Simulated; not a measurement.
# Bilayer T-MgBr2 in a field along the normal: induced dipole (PBEsol)

A gate puts a field across bilayer T-MgBr2. How large is the induced dipole, and what happens to the gap?

All values are computed: unnamed code, PBEsol, plane waves, no spin–orbit coupling; sawtooth field with a dipole correction, atoms held at their zero-field places, cell area 12.57 Å². The field is the one in the vacuum. Energy changes count from the zero-field run.

| field (V/Å) | dipole (e·Å) | energy change (meV) | gap on the path (eV) |
| --- | --- | --- | --- |
| 0.05 | 0.030 | -0.8 | 4.61 |
| 0.1 | 0.060 | -3.0 | 4.56 |
| 0.2 | ? | ? | ? |
| 0.3 | 0.181 | -27.1 | 4.25 |
| 0.4 | 0.241 | -48.2 | 4.05 |

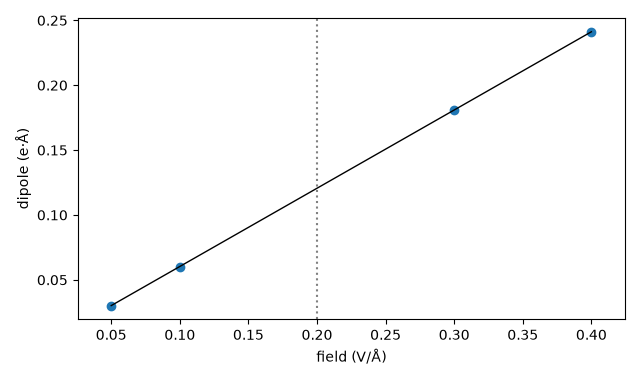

The shown rows (points), the fit (line) and the place of the withheld row (dotted).

**Fit.** A least-squares line through the shown values, as rounded, is dipole = 0.000 + 0.603 × field (V/Å); it misses them by 0.000 e·Å at most. The fit misses the rows by 0.000 e·Å on average, and their plain mean by 0.083 e·Å, so the fit does better. The slope is the electronic polarisability of the cell, α = 0.603 e·Å²/V. It also sets the energy, −αF²/2 for a sheet without a dipole of its own: -48.2 meV at 0.4 V/Å. From the weakest to the strongest field the gap on the path changes by -0.56 eV, since the field shifts the levels of one sheet against the other.

**The withheld row.** The prediction is 0.000 + 0.603 × (0.2) = 0.121 e·Å. The run gave dipole 0.120 e·Å, energy change -12.0 meV, gap on the path 4.42 eV. The miss in dipole is -0.001 e·Å, two units of the last digit or less. The mean of the shown rows would have missed by -0.008 e·Å.

Ions don't move, so the lattice part of the screening is missing; semilocal functionals overestimate polarisabilities somewhat.

Wall times in the study that this comes from, which may hold more runs than are used here (MgBr2, 6 atoms, cutoff 420 eV), all on 4 threads of Arm Neoverse V1, shared host:

| run | level | k-mesh | runs | wall time |
| --- | --- | --- | --- | --- |
| relaxation of atoms | PBEsol+D3(BJ) | 6×6×1 | 1 | 6.1 s |
| SCF, states at listed k-points and DOS | PBEsol | 12×12×1 | 1 | 11 s |
| SCF and bands | PBEsol | 12×12×1 | 5 | 24 to 25 s each |
